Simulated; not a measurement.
**Cost against accuracy in the optics of Ba3TiO (model structure)**

Settings are changed, step by step, from a base run on Ba3TiO (model structure). The cell was made here by substitution or stacking, whether or not such a phase is known. It was built so: All Sn replaced by Ti and Sr replaced by Ba in the Pm-3m structure of Sr3SnO.

Main program and level: unnamed code; DFT, PBE, plane-wave PAW, default files, scalar-relativistic, independent-particle optical response without local fields.

### Step 1. Set-up

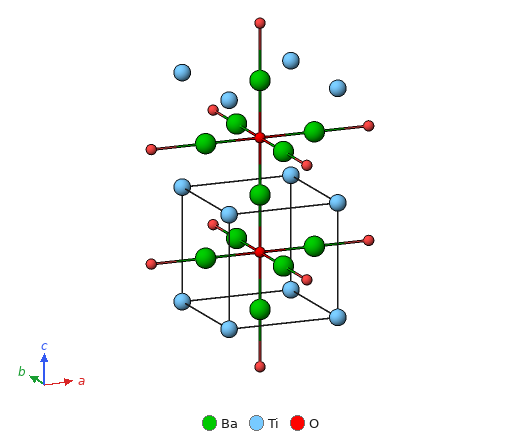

Start, viewed slightly off an axis; barium green, titanium blue, oxygen red. 1×1×2 cells are drawn. Some periodic images of atoms are drawn too.

### Step 2. Relaxation

Spectra hang on bond lengths, so the cell is first brought to its minimum.

This step: DFT, PBE, plane-wave PAW, default files, scalar-relativistic, relaxation.

Input file input.yaml:

```yaml
crystal:
  lattice:
    - [5.59246582, 0.0, 0.0]
    - [0.0, 5.59246582, 0.0]
    - [0.0, 0.0, 5.59246582]
  atoms:
    - { symbol: Ba, position: [0.5, 0.5, 0.0] }
    - { symbol: Ba, position: [0.5, 0.0, 0.5] }
    - { symbol: Ba, position: [0.0, 0.5, 0.5] }
    - { symbol: Ti, position: [0.0, 0.0, 0.0] }
    - { symbol: O, position: [0.5, 0.5, 0.5] }
kpoints:
  mp_grid: { grid: [4, 4, 4] }
scf:
  occupations: { method: fermi_dirac, width: 0.05 }
hamiltonian:
  xc: pbe
  pseudopotentials: { kind: paw }
output:
  forces: true
  stress: true
relax:
  f_tol: 0.02
  max_steps: 50
  cell: {}
```

The run is started by

```bash
$ dft run input.yaml --threads 2 --pin off --max-ram 5120MiB --backend cpu --events-out ev --progress --plain --runs-dir out
```

Numbers of over 12 decimals in the logs are rounded to 6 here.

Log:

```text
Engine: dft, aarch64-unknown-linux-gnu
Pseudopotentials: kind: paw
Pseudopotential: Ba, paw, valence charge 10, recommended cutoff 420 eV (normal), Ba.paw
Pseudopotential: Ti, paw, valence charge 12, recommended cutoff 420 eV (normal), Ti.paw
Pseudopotential: O, paw, valence charge 6, recommended cutoff 420 eV (normal), O.paw
Functional definition: PBE
  parameter kappa = 0.804
[...]
cell:  # Å, volume = 164.0430 Å³
    - [5.474182, 0, 0]
    - [0, 5.474182, 0.0]
    - [0, 0.0, 5.474182]
  atoms:
    - { symbol: Ba, position: [0.500000, 0.500000, 0] }
    - { symbol: Ba, position: [0.500000, 0, 0.500000] }
    - { symbol: Ba, position: [0, 0.500000, 0.500000] }
    - { symbol: Ti, position: [0, 0, 0] }
    - { symbol: O, position: [0.500000, 0.500000, 0.500000] }
[key lines of the parts left out:]
SCF converged after 10 iterations
Free energy (F): -20915.762513 eV
Fermi energy:    8.638097 eV
P = ⅓ Tr σ = 0.0044 GPa (0.044 kbar)
```

Run time: 8.1 s. Hardware: 2 threads of Arm Neoverse V2, shared host; peak memory 0.45 GiB.

The steps of the relaxation:

| step | energy less that of the first step (eV) | largest force component (eV/Å) | pressure (GPa) | volume (Å³) |
| --- | --- | --- | --- | --- |
| 1 | 0.0000 | 0.0000 | -1.61 | 174.91 |
| 2 | -0.0603 | 0.0000 | -0.04 | 164.53 |
| 3* | -0.0569 | 0.0000 | -0.08 | 164.53 |
| 4 | -0.0572 | 0.0000 | 0.01 | 164.04 |
| 5* | -0.0570 | 0.0000 | 0.00 | 164.04 |

Relaxation steps marked * repeat the geometry before them on a plane-wave basis chosen anew for their cell, so energy and pressure can jump there.

The run keeps the 48 symmetry operations that it works with, so distortions that break them were not tested.

| conventional cell, symmetrised | before | after | change |
| --- | --- | --- | --- |
| a (Å) | 5.592 | 5.474 | -2.1 % |
| b (Å) | 5.592 | 5.474 | -2.1 % |
| c (Å) | 5.592 | 5.474 | -2.1 % |
| volume (Å³/atom) | 34.98 | 32.81 | -6.2 % |

The relaxed structure:

```xyz
5
Lattice="5.4742 0.0000 0.0000 0.0000 5.4742 0.0000 0.0000 0.0000 5.4742" Properties=species:S:1:pos:R:3 pbc="T T T"
Ba    2.7371    2.7371    0.0000
Ba    2.7371    0.0000    2.7371
Ba    0.0000    2.7371    2.7371
Ti    0.0000    0.0000    0.0000
O     2.7371    2.7371    2.7371
```

The relaxation ends with a pressure of 0.00 GPa.

### Step 3. Spectrum

The spectrum is a sum over vertical transitions between filled and empty bands at the fixed density, so many empty bands are needed.

This step: DFT, PBE, plane-wave PAW, default files, scalar-relativistic, independent-particle optical response without local fields.

Input file input.yaml:

```yaml
crystal:
  lattice:
    - [5.4741819667, 0.0, 0.0]
    - [0.0, 5.4741819667, 0.0]
    - [0.0, 0.0, 5.4741819667]
  atoms:
    - { symbol: Ba, position: [0.5, 0.5, 0.0] }
    - { symbol: Ba, position: [0.5, 0.0, 0.5] }
    - { symbol: Ba, position: [0.0, 0.5, 0.5] }
    - { symbol: Ti, position: [0.0, 0.0, 0.0] }
    - { symbol: O, position: [0.5, 0.5, 0.5] }
kpoints:
  mp_grid: { grid: [6, 6, 6] }
scf:
  occupations: { method: fermi_dirac, width: 0.1 }
hamiltonian:
  xc: pbe
  pseudopotentials: { kind: paw }
output:
  optics:
    e_range: [0, 30]
    de: 0.05
    sigma: 0.15
    drude_damping: 0.1
    nscf_kmesh: { grid: [6, 6, 6] }
    bands: auto
```

Log:

```text
[...]
Crystal: 5 atoms, lattice volume = 164.043 Å³
Basis set: ecut = 420 eV, 3191 PW (Γ)
Bands: 29, of which v1, the nominal top of the filled ones, is band 24 counted from 1 (23 counted from 0)
[...]
k-points: 20 of 216
[...]
SCF 1 converged in 11 iterations: F = -20915.897882 eV  dr2 = 5.49e-13
[...]
SCF converged after 11 iterations
Free energy (F): -20915.897882 eV
[...]
Fermi energy:    8.640982 eV
[...]
(head of the table of spectra)
# intraband_term = drude
# n_periodic_directions = 3
# eps1_interband_at_0(xx yy zz xy xz yz) = 244.041246 244.041246 244.041246 -0.000000 -0.000000 -0.000000
# eps1_interband_at_0_completed(xx yy zz) = 244.055768 244.055768 244.055768
# k_sum = mesh_cells
# eps2_relative_error = 0.0018
# drude_weight_relative_error = 0.0016
# eps1_interband_at_0_relative_error = 0.0047
# f_sum_interband_n_eff(xx yy zz) = 40.622070 40.622070 40.622070
# f_sum_interband_n_eff_momentum_only(xx yy zz) = 34.201134 34.201134 34.201134
# fermi_ev = 8.640918
# fermi_mp_grid = 6 6 6
# fermi_mp_shift = 0 0 0
# occupation_method = fermi_dirac
# smearing_width_ev = 1e-1
# drude_damping_ev = 1e-1
# drude_plasma_energy_squared_ev2(xx yy zz xy xz yz) = 6.762453 6.762453 6.762453 -0.000000 0.000000 0.000000
# drude_plasma_energy_ev(xx yy zz) = 2.600472 2.600472 2.600472
# f_sum_intraband_n_eff(xx yy zz) = 0.804539 0.804539 0.804539
# f_sum_n_eff(xx yy zz) = 41.426609 41.426609 41.426609 of n_electrons = 48.000000
```

Elapsed: 96 s, on 2 threads; peak memory 2 GiB; 3.2 min of CPU time.

This run has no spin polarisation, although Ti can carry a moment.

Numbers from this step:

- main peak of the optical conductivity above 1 eV, first axis: 14.91 eV
- centre of weight of the strongest loss peak in the window: 22.46 eV
- Drude plasma energy, first axis: 2.600 eV
- bands summed: 137
- spectra valid up to: 31.02 eV
- program's estimate of the k-sum error in Im epsilon: 0.18 %
- electrons in the f-sum: 41.43

The Im ε, any direction has structure finer than the step of the table below, so its rows give means over 1 eV, whole bins alone (the curve runs from 0.3 to 28.6 eV). Peaks (eV: height): 2.4: 8.04, 14.9: 3.68, 17.4: 2.37.

The Im ε, any direction by photon energy; means over each step:

| photon energy (eV) | Im ε, any direction |
| --- | --- |
| 1 | 32.6 |
| 2 | 8.47 |
| 3 | 3.83 |
| 4 | 2.87 |
| 5 | 2.56 |
| 6 | 2.02 |
| 7 | 2.13 |
| 8 | 1.62 |
| 9 | 0.982 |
| 10 | 0.660 |
| 11 | 0.456 |
| 12 | 0.364 |
| 13 | 1.08 |
| 14 | 1.74 |
| 15 | 2.90 |
| 16 | 1.64 |
| 17 | 1.69 |
| 18 | 1.95 |
| 19 | 1.59 |
| 20 | 0.960 |
| 21 | 0.904 |
| 22 | 0.642 |
| 23 | 0.407 |
| 24 | 0.431 |
| 25 | 0.321 |
| 26 | 0.229 |
| 27 | 0.149 |
| 28 | 0.158 |

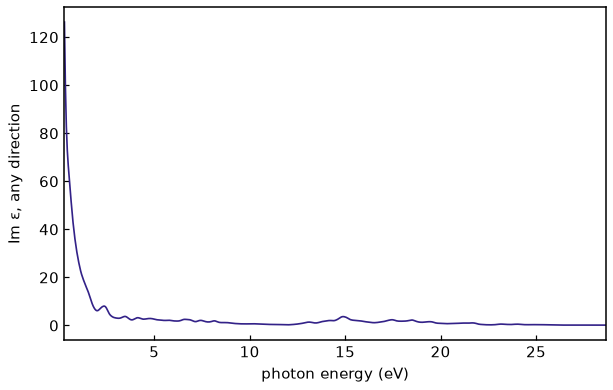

Im ε, any direction against photon energy.

### Step 4. Hubbard U

The on-site term changes where the localised states lie.

This step: DFT, PBE+U, plane-wave PAW, default files, scalar-relativistic, independent-particle optical response without local fields.

Edit input.yaml of step 3 so:

```diff
@@ -18,2 +18,3 @@
   pseudopotentials: { kind: paw }
+  hubbard: [{ species: Ti, l: d, u_eff: 6 }]
 output:
```

Log:

```text
[...]
Crystal: 5 atoms, lattice volume = 164.043 Å³
Basis set: ecut = 420 eV, 3191 PW (Γ)
Bands: 29, of which v1, the nominal top of the filled ones, is band 24 counted from 1 (23 counted from 0)
[...]
k-points: 20 of 216
[...]
SCF 1 converged in 23 iterations: F = -20912.111138 eV  dr2 = 2.43e-12
[...]
SCF converged after 23 iterations
Free energy (F): -20912.111138 eV
[...]
Fermi energy:    8.992228 eV
[...]
(head of the table of spectra)
# intraband_term = drude
# n_periodic_directions = 3
[...]
# eps1_interband_at_0_completed(xx yy zz) = 126.981720 126.981720 126.981720
# k_sum = mesh_cells
# eps2_relative_error = 0.0009
# drude_weight_relative_error = 0.0056
# eps1_interband_at_0_relative_error = 0.0037
# f_sum_interband_n_eff(xx yy zz) = 41.033628 41.033628 41.033628
# f_sum_interband_n_eff_momentum_only(xx yy zz) = 33.734501 33.734501 33.734501
# fermi_ev = 8.997560
# fermi_mp_grid = 6 6 6
# fermi_mp_shift = 0 0 0
# occupation_method = fermi_dirac
# smearing_width_ev = 1e-1
# drude_damping_ev = 1e-1
[...]
# drude_plasma_energy_ev(xx yy zz) = 2.727824 2.727824 2.727824
# f_sum_intraband_n_eff(xx yy zz) = 0.885270 0.885270 0.885270
# f_sum_n_eff(xx yy zz) = 41.918898 41.918898 41.918898 of n_electrons = 48.000000
```

Wall time 3 min (2 threads); peak memory 2.1 GiB.

Read-outs, printed or worked out from the files:

| Quantity | Value |
| --- | --- |
| main peak of the optical conductivity above 1 eV, first axis | 14.85 eV |
| centre of weight of the strongest loss peak in the window | 22.56 eV |
| Drude plasma energy, first axis | 2.728 eV |
| spectra valid up to | 30.70 eV |
| program's estimate of the k-sum error in Im epsilon | 0.09 % |
| electrons in the f-sum | 41.92 |

The runs together. The Im ε by photon energy; read off at these points:

| photon energy (eV) | base run | Hubbard U |
| --- | --- | --- |
| 2.0 | 6.14 | 10.6 |
| 2.4 | 8.04 | 10.4 |
| 3.4 | 3.65 | 2.97 |
| 4.0 | 2.86 | 2.95 |
| 6.0 | 1.92 | 2.59 |
| 6.6 | 2.55 | 2.14 |
| 8.0 | 1.64 | 1.23 |
| 10.0 | 0.677 | 0.634 |
| 12.0 | 0.273 | 0.358 |
| 14.0 | 1.84 | 2.55 |
| 14.8 | 3.51 | 3.31 |
| 14.9 | 3.68 | 3.29 |
| 16.0 | 1.61 | 1.63 |
| 18.0 | 1.78 | 1.65 |
| 20.0 | 0.883 | 0.927 |
| 22.0 | 0.541 | 0.573 |
| 24.0 | 0.536 | 0.475 |
| 26.0 | 0.235 | 0.268 |
| 28.0 | 0.166 | 0.150 |

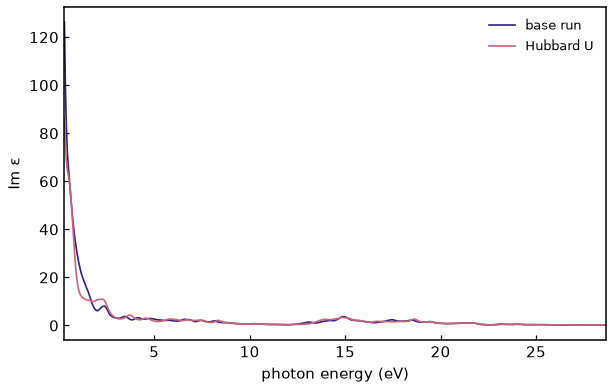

Im ε, plotted against photon energy.

The conductivity's main peak above 1 eV stays at 14.9 eV, the Drude plasma energy along the first axis goes from 2.60 to 2.73 eV and the centre of weight of the strongest loss peak goes from 22.5 to 22.6 eV, at 1.9 times the base run's time.

### Step 5. Line shape, Methfessel-Paxton

The broadening is typed; it stands in for lifetimes and for the finite mesh, and it sets peak heights.

This step: DFT, PBE, plane-wave PAW, default files, scalar-relativistic, independent-particle optical response without local fields.

Edit input.yaml of step 4 so:

```diff
@@ -18,3 +18,2 @@
   pseudopotentials: { kind: paw }
-  hubbard: [{ species: Ti, l: d, u_eff: 6 }]
 output:
@@ -23,3 +22,4 @@
     de: 0.05
-    sigma: 0.15
+    sigma: 0.05
+    scheme: methfessel_paxton
     drude_damping: 0.1
```

Log:

```text
[...]
Crystal: 5 atoms, lattice volume = 164.043 Å³
Basis set: ecut = 420 eV, 3191 PW (Γ)
Bands: 29, of which v1, the nominal top of the filled ones, is band 24 counted from 1 (23 counted from 0)
[...]
k-points: 20 of 216
[...]
SCF 1 converged in 11 iterations: F = -20915.897882 eV  dr2 = 5.49e-13
[...]
SCF converged after 11 iterations
Free energy (F): -20915.897882 eV
[...]
Fermi energy:    8.640982 eV
[...]
(head of the table of spectra)
# intraband_term = drude
# n_periodic_directions = 3
[...]
# eps1_interband_at_0_completed(xx yy zz) = 531.439220 531.439220 531.439220
# k_sum = mesh_cells
# eps2_relative_error = 0.0039
# drude_weight_relative_error = 0.0016
# eps1_interband_at_0_relative_error = 0.0069
# f_sum_interband_n_eff(xx yy zz) = 40.622070 40.622070 40.622070
# f_sum_interband_n_eff_momentum_only(xx yy zz) = 34.201134 34.201134 34.201134
# fermi_ev = 8.640918
# fermi_mp_grid = 6 6 6
# fermi_mp_shift = 0 0 0
# occupation_method = fermi_dirac
# smearing_width_ev = 1e-1
# drude_damping_ev = 1e-1
[...]
# drude_plasma_energy_ev(xx yy zz) = 2.600470 2.600470 2.600470
# f_sum_intraband_n_eff(xx yy zz) = 0.804539 0.804539 0.804539
# f_sum_n_eff(xx yy zz) = 41.426608 41.426608 41.426608 of n_electrons = 48.000000
```

Elapsed: 99 s, on 2 threads; peak memory 1.9 GiB.

Read-outs, printed or worked out from the files:

```
main peak of the optical conductivity above 1 eV, first axis : 14.87 eV
centre of weight of the strongest loss peak in the window    : 22.76 eV
Drude plasma energy, first axis                              : 2.600 eV
spectra valid up to                                          : 31.32 eV
program's estimate of the k-sum error in Im epsilon          : 0.39 %
electrons in the f-sum                                       : 41.43
```

The Im ε has structure finer than the step of the table below, so its rows give means over 2 eV, whole bins alone (the curve runs from 0.3 to 28.6 eV). Peaks (eV: height): base run 2.4: 8.04, 14.9: 3.68, 17.4: 2.37; line shape, Methfessel-Paxton 2.5: 9.94, 14.8: 4.02.

The runs together. Table of Im ε by photon energy; means over each step:

| photon energy (eV) | base run | line shape, Methfessel-Paxton |
| --- | --- | --- |
| 2 | 10.5 | 10.4 |
| 4 | 2.96 | 2.96 |
| 6 | 2.19 | 2.20 |
| 8 | 1.56 | 1.55 |
| 10 | 0.656 | 0.652 |
| 12 | 0.515 | 0.512 |
| 14 | 1.96 | 1.97 |
| 16 | 1.82 | 1.81 |
| 18 | 1.92 | 1.93 |
| 20 | 1.06 | 1.05 |
| 22 | 0.639 | 0.637 |
| 24 | 0.425 | 0.428 |
| 26 | 0.228 | 0.227 |

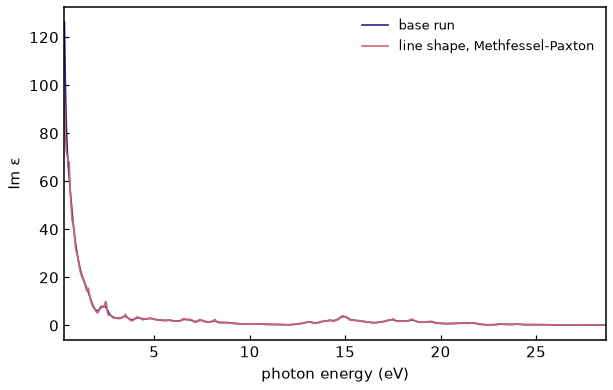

Im ε, plotted against photon energy.

The conductivity's main peak above 1 eV stays at 14.9 eV, the Drude plasma energy along the first axis stays at 2.60 eV and the centre of weight of the strongest loss peak goes from 22.5 to 22.8 eV, at about the same cost.

### Step 6. The ladder

Times are for 2 threads of Arm Neoverse V2, shared host. Results by setting:

| no. | run | Drude plasma energy, first axis (eV) | centre of weight of the strongest loss peak in the window (eV) | main peak of the optical conductivity above 1 eV, first axis (eV) | time | memory (GiB) |
| --- | --- | --- | --- | --- | --- | --- |
| 1 | spectrum | 2.600 | 22.46 | 14.91 | 96 s | 2.0 |
| 2 | Hubbard U | 2.728 | 22.56 | 14.85 | 3 min | 2.1 |
| 3 | line shape, Methfessel-Paxton | 2.600 | 22.76 | 14.87 | 99 s | 1.9 |

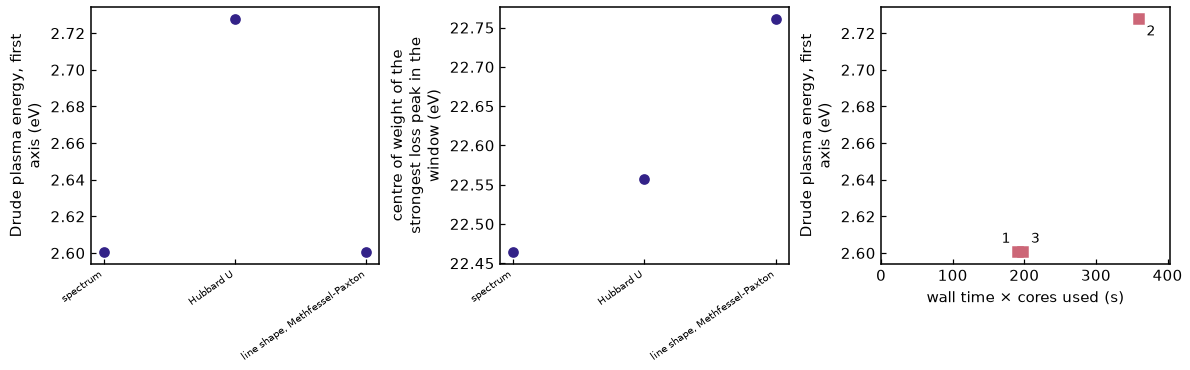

The series as plots; the last panel sets the first result against cost, with the runs numbered as in the table.

### Step 7. Outcome

| Quantity | Value |
| --- | --- |
| main peak of the optical conductivity above 1 eV, first axis | 14.9 eV |
| Drude plasma energy, first axis | 2.60 eV |
| centre of weight of the strongest loss peak in the window, first axis | 22.5 eV |

**Reading.** The Drude plasma energy along the first axis moves most in “Hubbard U” (+5 %). It changes by under 1 % in “line shape, Methfessel-Paxton”. Along x the bare Drude plasma energy is 2.6 eV; Re ε first rises through zero at 3.90 eV, higher, since interband strength adds to the carriers'. Im ε is 2.4 there, so the loss peak at that energy is weak. Across the runs of step 6 the Drude plasma energy, first axis runs from 2.60 eV (line shape, Methfessel-Paxton) to 2.73 eV (Hubbard U), while the wall time spans a factor of 1.9. In the base run ε includes the program's bounded estimate of what the bands above those summed add. The carriers' damping of 0.1 eV is typed, not computed; at 0.8 eV the carriers give 3 % of Im ε along the first axis; the rest comes from the sum over bands, which at low energy also holds close bands and the noise of the mesh. The run has no spin polarisation; magnetic order or correlation, untested here, could change the spectrum. Spin-orbit coupling is left out although heavy atoms are present. The Fermi-Dirac width of 0.1 eV acts as an electron temperature of 1200 K in the carriers' term.

[Logs are printed without paths, hosts, clocks, repeated set-up lines and the standing remarks that a program may print on its own settings, such as how far it seeks lower states.]

[Hosts, paths, dates, database ids (printed as entryN), source tags and the programs' standing remarks are cut or masked in the printed files.]
